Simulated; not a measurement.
## Geometry relaxation of Ge10HSe20 (part 1 of 4)

Ge10HSe20 (defect cell, 31 atoms in the cell), computed with DFT PBE, scalar-relativistic, plane waves, PAW, spin-polarised.

The structure derives from a Materials Project entry. It belongs to a series of runs on one base structure; here: H interstitial, charge +0, atoms relaxed at the host's cell.

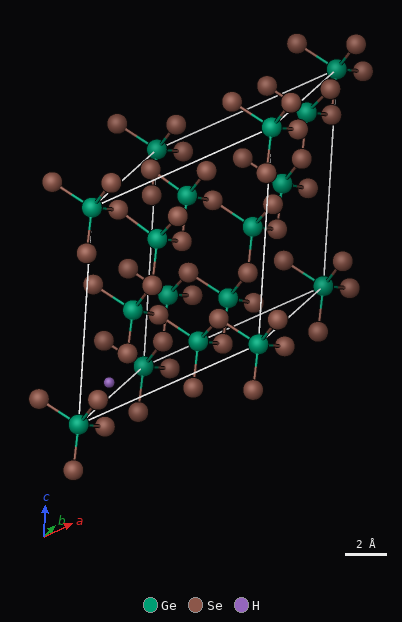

The starting structure (ball-and-stick view of the cell of the calculation, seen slightly off an axis; bonded neighbours outside the cell are drawn too). An atom can appear more than once, as a periodic image.

### The input
```yaml
crystal:
  lattice:
    - [0.0, 0.0, 9.7028459237]
    - [9.0636359595, -3.0212119865, 4.8514229619]
    - [3.0212119865, 9.0636359595, 4.8514229619]
  atoms:
    - { symbol: Ge, position: [0.15, 0.9, 0.3] }
    - { symbol: Ge, position: [0.35, 0.1, 0.7] }
    - { symbol: Ge, position: [0.75, 0.5, 0.5] }
    - { symbol: Ge, position: [0.55, 0.3, 0.1] }
    - { symbol: Ge, position: [0.95, 0.7, 0.9] }
    - { symbol: Ge, position: [1.0, 0.0, 0.0] }
    - { symbol: Ge, position: [0.2, 0.2, 0.4] }
    - { symbol: Ge, position: [0.6, 0.6, 0.2] }
    - { symbol: Ge, position: [0.4, 0.4, 0.8] }
    - { symbol: Ge, position: [0.8, 0.8, 0.6] }
    - { symbol: Se, position: [0.2192660421, 0.1009965778, 0.219640099], spin: 0.2 }
    - { symbol: Se, position: [0.4219949845, 0.2969949845, 0.6090150466] }
    - { symbol: Se, position: [0.8219949845, 0.6969949845, 0.4090150466] }
    - { symbol: Se, position: [0.6219949845, 0.4969949845, 0.0090150466] }
    - { symbol: Se, position: [0.0219949845, 0.8969949845, 0.8090150466] }
    - { symbol: Se, position: [0.5689899689, 0.2090150466, 0.9030050155] }
    - { symbol: Se, position: [0.7696177493, 0.4134625471, 0.3039464428], spin: 0.2 }
    - { symbol: Se, position: [0.1689899689, 0.8090150466, 0.1030050155] }
    - { symbol: Se, position: [0.9689899689, 0.6090150466, 0.7030050155] }
    - { symbol: Se, position: [0.3689899689, 0.0090150466, 0.5030050155] }
    - { symbol: Se, position: [0.8810100311, 0.9909849534, 0.4969949845] }
    - { symbol: Se, position: [0.0872613412, 0.1819022754, 0.909332026], spin: 0.2 }
    - { symbol: Se, position: [0.4810100311, 0.5909849534, 0.6969949845] }
    - { symbol: Se, position: [0.2810100311, 0.3909849534, 0.2969949845] }
    - { symbol: Se, position: [0.6810100311, 0.7909849534, 0.0969949845] }
    - { symbol: Se, position: [0.7280050155, 0.1030050155, 0.1909849534] }
    - { symbol: Se, position: [0.9280050155, 0.3030050155, 0.5909849534] }
    - { symbol: Se, position: [0.3280050155, 0.7030050155, 0.3909849534] }
    - { symbol: Se, position: [0.1439767539, 0.5077405051, 0.9872910947], spin: 0.2 }
    - { symbol: Se, position: [0.5280050155, 0.9030050155, 0.7909849534] }
    - { symbol: H, position: [0.0533532496, 0.3035835488, 0.0927527195], spin: 0.2 }
  host:
    lattice:
      - [-3.0212119865, 3.0212119865, 4.8514229619]
      - [3.0212119865, -3.0212119865, 4.8514229619]
      - [3.0212119865, 3.0212119865, -4.8514229619]
    atoms:
      - { symbol: Ge, position: [0.75, 0.25, 0.5] }
      - { symbol: Ge, position: [0.0, 0.0, 0.0] }
      - { symbol: Se, position: [0.6400250777, 0.625, 0.5150250777] }
      - { symbol: Se, position: [0.375, 0.8900250777, 0.0150250777] }
      - { symbol: Se, position: [0.875, 0.3599749223, 0.9849749223] }
      - { symbol: Se, position: [0.1099749223, 0.125, 0.4849749223] }
basis:
  ecutwfc: 420
  xc_grid: 2
kpoints:
  mp_grid: { grid: [2, 2, 2], shift: [0.0, 0.0, 0.0] }
hamiltonian:
  xc: pbe
scf:
  occupations: { method: gaussian, width: 0.01 }
output:
  forces: true
  stress: false
  eigenvalues: true
  populations: true
  charged_corrections:
    defect_position: [0.05, 0.3, 0.1]
    epsilon: [[10.0545, 0.0, 0.0], [0.0, 10.0545, 0.0], [0.0, 0.0, 11.2874]]
  write_density: true
  write_potential: true
  elf: true
  volumetric_format: npy
magnetization:
  spin_polarized: true
relax:
  adjacent_minimum: "off"
  f_tol: 0.025
  max_steps: 45
```

Machine: 4 threads of Intel Xeon @ 2.50GHz (Skylake/Cascade Lake), 16 GiB of memory available, shared host.

Launched with:
```bash
dft run input.yaml --threads 4 --pin off --max-ram 10240MiB --backend cpu --events-out ev --progress --plain --runs-dir out
```

### What the program printed
```
Engine: dft, x86_64-unknown-linux-gnu
Pseudopotentials: kind: paw
Pseudopotential: Ge, paw, valence charge 14, recommended cutoff 420 eV (normal), Ge.paw
Pseudopotential: Se, paw, valence charge 16, recommended cutoff 420 eV (normal), Se.paw
Pseudopotential: H, paw, valence charge 1, recommended cutoff 420 eV (normal), H.paw
Functional definition: PBE
  parameter kappa = 0.804
  parameter beta = 0.06672455060314922
  exchange = pbe_x(kappa = kappa, mu = beta*pi^2/3)
  correlation = pbe_c(beta = beta)
Crystal: 31 atoms, lattice volume = 885.649 Å³
Basis set: ecut = 420 eV, 17249 PW (Γ), exchange–correlation on 144×144×144 points (8 copies of the dense FFT grid, shifted against one another)
Bands: 278, of which v1, the nominal top of the filled ones, is band 231 counted from 1 (230 counted from 0)
Symmetry: 1 space group operations
Space group: P1 (ITA 1), of the structure as read, at distance tolerance 9.6e-5 Å
Magnetic group: BNS 1.1 (UNI 1), of the structure as read, at distance tolerance 9.6e-5 Å
k-points: 8
Non-local potential: Ge, projectors of the file, l = 0: 2, l = 1: 2, l = 2: 3, l = 3: 1
Non-local potential: Se, projectors of the file, l = 0: 2, l = 1: 2, l = 2: 3, l = 3: 1
Non-local potential: H, projectors of the file, l = 0: 2, l = 1: 1
PAW form: soft (Blöchl's): semilocal exchange-correlation on the pseudo side does not see the compensation charge
PAW one-centre angular grid: Ge, 590 points (default); XC on 64 Gauss nodes
PAW one-centre angular grid: Se, 590 points (default); XC on 64 Gauss nodes
PAW one-centre angular grid: H, 110 points (default); XC on 64 Gauss nodes
Starting moments: Σ|m| = 1 μB on 5 of 31 sites
Initial wavefunctions: pseudopotential atomic-orbital guess
Functional: x = pbe(κ = 0.804, μ = 0.2195149727645171), c = pbe(β = 0.06672455060314922)
iter 1 solved again at ethr=1.94e-3 eV; its pass at ethr=3.10e-3 eV (dr2=8.93e0 eV) is discarded
SCF iter   1: F=—  HF=-152354.361893 eV  |F-HF|=—  |Δ(HF+E_count)|=         —  Δρ=1.64e-2 (↑1.64e-2 ↓1.57e-2)  dr2=8.94e0  dr2_m=2.63e-1  M=0.750 μB ∫|m|=0.775 μB  β_m=0.30  ethr=1.94e-3  ⟨swp⟩=1.1  Hψ=21185  notcnv=0
preconditioner: auto → Resta (q_TF=auto, 2.447 Å⁻¹)  ε∞=3.5  [insulator: Δε(μ)=0.165 eV  Ē_g=10.052 eV  σ=0.010 eV  W_gap=1.00  n_scr=222 (ndim 8)  ℏωp=15.8 eV  f_vac=0.122  D(μ)=0.00/eV (n_scr^D=0)  ε∞_Penn≈3.5]
spin=Collinear: Resta preconditioning applied to the charge; magnetization (m = ρ↑ − ρ↓) channel mixes plain (no charge-response kernel on spin).
SCF iter   2: F=—  HF=-152353.085043 eV  |F-HF|=—  |Δ(HF+E_count)|=    1.28e0  Δρ=1.16e-2 (↑1.16e-2 ↓1.12e-2)  dr2=3.80e0  dr2_m=1.34e-1  M=0.750 μB ∫|m|=0.781 μB  β_m=0.30  ethr=1.94e-3  ⟨swp⟩=2.2  Hψ=5212  notcnv=0
SCF iter   3: F=—  HF=-152352.475693 eV  |F-HF|=—  |Δ(HF+E_count)|=   6.09e-1  Δρ=4.57e-3 (↑4.37e-3 ↓4.57e-3)  dr2=3.88e-1  dr2_m=6.57e-2  M=0.750 μB ∫|m|=0.790 μB  β_m=0.30  ethr=8.24e-4  ⟨swp⟩=2.6  Hψ=6358  notcnv=0  defer=368
SCF iter   4: F=—  HF=-152352.490003 eV  |F-HF|=—  |Δ(HF+E_count)|=   1.43e-2  Δρ=2.34e-3 (↑2.22e-3 ↓2.34e-3)  dr2=2.13e-2  dr2_m=3.55e-2  M=0.750 μB ∫|m|=0.798 μB  β_m=0.30  ethr=8.43e-5  ⟨swp⟩=2.9  Hψ=8101  notcnv=0  defer=625
SCF iter   5: F=—  HF=-152352.501458 eV  |F-HF|=—  |Δ(HF+E_count)|=   1.15e-2  Δρ=1.68e-3 (↑1.64e-3 ↓1.68e-3)  dr2=8.77e-3  dr2_m=1.94e-2  M=0.750 μB ∫|m|=0.809 μB  β_m=0.30  ethr=4.63e-6  ⟨swp⟩=2.2  Hψ=6050  notcnv=0  defer=625
SCF iter   6: F=—  HF=-152352.515710 eV  |F-HF|=—  |Δ(HF+E_count)|=   1.43e-2  Δρ=1.39e-3 (↑1.39e-3 ↓1.25e-3)  dr2=2.35e-3  dr2_m=1.37e-2  M=0.822 μB ∫|m|=0.882 μB  β_m=0.30  ethr=1.90e-6  ⟨swp⟩=2.0  Hψ=7973  notcnv=0  defer=625
SCF iter   7: F=—  HF=-152352.525069 eV  |F-HF|=—  |Δ(HF+E_count)|=   9.36e-3  Δρ=1.53e-3 (↑1.53e-3 ↓1.26e-3)  dr2=1.98e-3  dr2_m=1.56e-2  M=0.986 μB ∫|m|=1.043 μB  β_m=0.30  ethr=5.10e-7  ⟨swp⟩=2.7  Hψ=6114  notcnv=0  defer=625
SCF iter   8: F=—  HF=-152352.535714 eV  |F-HF|=—  |Δ(HF+E_count)|=   1.06e-2  Δρ=1.20e-3 (↑1.20e-3 ↓1.06e-3)  dr2=5.52e-4  dr2_m=1.02e-2  M=1.000 μB ∫|m|=1.065 μB  β_m=0.30  ethr=4.29e-7  ⟨swp⟩=2.2  Hψ=5186  notcnv=0  defer=626
SCF iter   9: F=—  HF=-152352.543505 eV  |F-HF|=—  |Δ(HF+E_count)|=   7.79e-3  Δρ=9.01e-4 (↑9.01e-4 ↓8.82e-4)  dr2=1.89e-4  dr2_m=6.42e-3  M=1.000 μB ∫|m|=1.073 μB  β_m=0.30  ethr=1.20e-7  ⟨swp⟩=2.9  Hψ=8259  notcnv=0  defer=626
SCF iter  10: F=—  HF=-152352.548981 eV  |F-HF|=—  |Δ(HF+E_count)|=   5.48e-3  Δρ=7.69e-4 (↑7.69e-4 ↓6.96e-4)  dr2=1.73e-4  dr2_m=4.34e-3  M=1.000 μB ∫|m|=1.080 μB  β_m=0.30  ethr=4.10e-8  ⟨swp⟩=3.0  Hψ=5505  notcnv=0  defer=626
Mixer restart at iter 10: flushing history
spin-set hold released at iteration 10 (site moments contracting): the magnetisation degrees of freedom join the quasi-Newton model from the next iteration; the mixer history was flushed
SCF iter  11: F=—  HF=-152352.552745 eV  |F-HF|=—  |Δ(HF+E_count)|=   3.76e-3  Δρ=6.19e-4 (↑6.19e-4 ↓5.68e-4)  dr2=1.11e-4  dr2_m=2.84e-3  M=1.000 μB ∫|m|=1.085 μB  β_m=0.58  ethr=3.74e-8  ⟨swp⟩=2.9  Hψ=5345  notcnv=0  defer=626
SCF iter  12: F=—  HF=-152352.560479 eV  |F-HF|=—  |Δ(HF+E_count)|=   7.73e-3  Δρ=1.58e-4 (↑1.58e-4 ↓1.39e-4)  dr2=9.80e-5  dr2_m=1.63e-4  M=1.000 μB ∫|m|=1.104 μB  β_m=0.82  ethr=2.41e-8  ⟨swp⟩=3.9  Hψ=9013  notcnv=0  defer=626
SCF iter  13: F=—  HF=-152352.561026 eV  |F-HF|=—  |Δ(HF+E_count)|=   5.47e-4  Δρ=2.83e-5 (↑2.83e-5 ↓2.75e-5)  dr2=6.11e-5  dr2_m=1.67e-6  M=1.000 μB ∫|m|=1.108 μB  β_m=0.78  ethr=2.13e-8  ⟨swp⟩=3.0  Hψ=8293  notcnv=0  defer=626
SCF iter  14: F=-152352.561023 eV  HF=-152352.561022 eV  |F-HF|=3.20e-7  |Δ(HF+E_count)|=   3.42e-6  Δρ=1.04e-5 (↑1.04e-5 ↓7.10e-6)  dr2=2.91e-6  dr2_m=9.53e-8  M=1.000 μB ∫|m|=1.108 μB  ethr=3.39e-9  ⟨swp⟩=11.9  Hψ=38439  notcnv=0
SCF 1 converged in 14 iterations: F = -152352.561023 eV  dr2 = 2.91e-6
  greatest PAW one-centre occupation: 1.000 electrons in one spin orbital (limit 2), on the Se atom at site 21 (counted from 0), in its partial waves of l = 2
relax step   1: F+E_penalty+E_count = -152352.56102258 eV  Δ(F+E_penalty+E_count) = +0.000e0 eV  max|allowed force component| = 9.707e-1 eV/Å  Δτ_max = 0.0000 Å  (14 SCF iters, dr2 threshold 1.56e-5 eV, accepted)
Initial density: handed on by an earlier stage of this run
Starting moments: Σ|m| = 1 μB on 5 of 31 sites; this step starts from the density that it was given
Initial wavefunctions: those handed on with the density
iter 1 solved again at ethr=2.63e-5 eV; its pass at ethr=3.10e-3 eV (dr2=1.21e-1 eV) is discarded
SCF iter   1: F=—  HF=-152352.728632 eV  |F-HF|=—  |Δ(HF+E_count)|=         —  Δρ=3.14e-3 (↑3.14e-3 ↓2.71e-3)  dr2=1.20e-1  dr2_m=3.94e-2  M=1.000 μB ∫|m|=1.131 μB  β_m=0.30  ethr=2.63e-5  ⟨swp⟩=1.9  Hψ=13501  notcnv=0  defer=631
preconditioner: auto → Resta (q_TF=auto, 2.447 Å⁻¹)  ε∞=3.6  [insulator: Δε(μ)=0.234 eV  Ē_g=9.861 eV  σ=0.010 eV  W_gap=1.00  n_scr=222 (ndim 8)  ℏωp=15.8 eV  f_vac=0.162  D(μ)=0.00/eV (n_scr^D=0)  ε∞_Penn≈3.6]
spin=Collinear: Resta preconditioning applied to the charge; magnetization (m = ρ↑ − ρ↓) channel mixes plain (no charge-response kernel on spin).
SCF iter   2: F=—  HF=-152352.736394 eV  |F-HF|=—  |Δ(HF+E_count)|=   7.76e-3  Δρ=2.24e-3 (↑2.24e-3 ↓1.95e-3)  dr2=5.51e-2  dr2_m=2.03e-2  M=1.000 μB ∫|m|=1.127 μB  β_m=0.64  ethr=2.60e-5  ⟨swp⟩=2.4  Hψ=4408  notcnv=0  defer=631
SCF iter   3: F=—  HF=-152352.760328 eV  |F-HF|=—  |Δ(HF+E_count)|=   2.39e-2  Δρ=3.38e-4 (↑3.38e-4 ↓3.03e-4)  dr2=2.32e-3  dr2_m=4.74e-4  M=1.000 μB ∫|m|=1.122 μB  β_m=0.66  ethr=1.20e-5  ⟨swp⟩=3.2  Hψ=7258  notcnv=0  defer=631
SCF iter   4: F=—  HF=-152352.761409 eV  |F-HF|=—  |Δ(HF+E_count)|=   1.08e-3  Δρ=1.34e-4 (↑1.34e-4 ↓1.33e-4)  dr2=3.10e-4  dr2_m=8.92e-5  M=1.000 μB ∫|m|=1.121 μB  β_m=0.76  ethr=5.04e-7  ⟨swp⟩=2.2  Hψ=7838  notcnv=0  defer=631
SCF iter   5: F=—  HF=-152352.761750 eV  |F-HF|=—  |Δ(HF+E_count)|=   3.41e-4  Δρ=6.14e-5 (↑6.14e-5 ↓5.24e-5)  dr2=5.41e-5  dr2_m=1.96e-5  M=1.000 μB ∫|m|=1.121 μB  β_m=0.85  ethr=6.72e-8  ⟨swp⟩=2.1  Hψ=7657  notcnv=0  defer=631
iter 6 did not close the SCF: its close was put off for a magnetic moment that had not settled (scf_convergence_deferred on its scf_iter line)
SCF iter   6: F=-152352.761818 eV  HF=-152352.761822 eV  |F-HF|=4.69e-6  |Δ(HF+E_count)|=   7.21e-5  Δρ=1.78e-5 (↑1.78e-5 ↓1.72e-5)  dr2=8.80e-6  dr2_m=1.50e-6  M=1.000 μB ∫|m|=1.120 μB  β_m=0.81  ethr=1.17e-8  ⟨swp⟩=15.9  Hψ=41401  notcnv=0
SCF iter   7: F=-152352.761826 eV  HF=-152352.761826 eV  |F-HF|=3.09e-8  |Δ(HF+E_count)|=   4.02e-6  Δρ=9.21e-6 (↑9.21e-6 ↓6.02e-6)  dr2=1.44e-6  dr2_m=2.67e-7  M=1.000 μB ∫|m|=1.120 μB  ethr=1.91e-9  ⟨swp⟩=7.6  Hψ=29728  notcnv=0
SCF 2 converged in 7 iterations: F = -152352.761826 eV  dr2 = 1.44e-6
[... from here on the iterations of each SCF are left out, up to the last one ...]
relax step   2: F+E_penalty+E_count = -152352.76182639 eV  Δ(F+E_penalty+E_count) = -2.008e-1 eV  max|allowed force component| = 3.001e-1 eV/Å  Δτ_max = 0.1537 Å  (7 SCF iters, dr2 threshold 5.89e-5 eV, accepted)
[... from here on the SCF iterations and repeated set-up lines of each step are left out, up to the last step ...]
SCF 3 converged in 7 iterations: F = -152352.807555 eV  dr2 = 8.69e-8
relax step   3: F+E_penalty+E_count = -152352.80755450 eV  Δ(F+E_penalty+E_count) = -4.573e-2 eV  max|allowed force component| = 3.237e-1 eV/Å  Δτ_max = 0.1081 Å  (7 SCF iters, dr2 threshold 5.63e-6 eV, accepted)
SCF 4 converged in 8 iterations: F = -152352.987959 eV  dr2 = 7.97e-8
relax step   4: F+E_penalty+E_count = -152352.98795858 eV  Δ(F+E_penalty+E_count) = -1.804e-1 eV  max|allowed force component| = 7.329e-1 eV/Å  Δτ_max = 0.1969 Å  (8 SCF iters, dr2 threshold 1.00e-5 eV, accepted)
SCF 5 converged in 6 iterations: F = -152353.299816 eV  dr2 = 2.25e-6
relax step   5: F+E_penalty+E_count = -152353.29981630 eV  Δ(F+E_penalty+E_count) = -3.119e-1 eV  max|allowed force component| = 1.075e0 eV/Å  Δτ_max = 0.1950 Å  (6 SCF iters, dr2 threshold 1.00e-4 eV, accepted)
SCF 6 converged in 6 iterations: F = -152353.569441 eV  dr2 = 2.30e-6
relax step   6: F+E_penalty+E_count = -152353.56944085 eV  Δ(F+E_penalty+E_count) = -2.696e-1 eV  max|allowed force component| = 4.458e-1 eV/Å  Δτ_max = 0.1945 Å  (6 SCF iters, dr2 threshold 1.00e-4 eV, accepted)
SCF 7 converged in 6 iterations: F = -152353.739361 eV  dr2 = 2.85e-6
relax step   7: F+E_penalty+E_count = -152353.73936147 eV  Δ(F+E_penalty+E_count) = -1.699e-1 eV  max|allowed force component| = 4.048e-1 eV/Å  Δτ_max = 0.1951 Å  (6 SCF iters, dr2 threshold 3.42e-5 eV, accepted)
SCF 8 converged in 6 iterations: F = -152353.805375 eV  dr2 = 2.54e-6
relax step   8: F+E_penalty+E_count = -152353.80537481 eV  Δ(F+E_penalty+E_count) = -6.601e-2 eV  max|allowed force component| = 1.741e-1 eV/Å  Δτ_max = 0.2000 Å  (6 SCF iters, dr2 threshold 2.82e-5 eV, accepted)
SCF 9 converged in 6 iterations: F = -152353.842329 eV  dr2 = 1.76e-6
relax step   9: F+E_penalty+E_count = -152353.84232948 eV  Δ(F+E_penalty+E_count) = -3.695e-2 eV  max|allowed force component| = 3.042e-1 eV/Å  Δτ_max = 0.1957 Å  (6 SCF iters, dr2 threshold 5.61e-6 eV, accepted)
SCF 10 converged in 5 iterations: F = -152353.869364 eV  dr2 = 6.04e-6
relax step  10: F+E_penalty+E_count = -152353.86936414 eV  Δ(F+E_penalty+E_count) = -2.703e-2 eV  max|allowed force component| = 2.411e-1 eV/Å  Δτ_max = 0.1957 Å  (5 SCF iters, dr2 threshold 1.71e-5 eV, accepted)
SCF 11 converged in 6 iterations: F = -152353.899311 eV  dr2 = 1.20e-6
```

The PBE relaxation behind this (31 atoms in its input) needed 23 min (wall time) on 4 threads of Intel Xeon Platinum 8259CL (Skylake/Cascade Lake). The machine was shared, and the program was a development build.
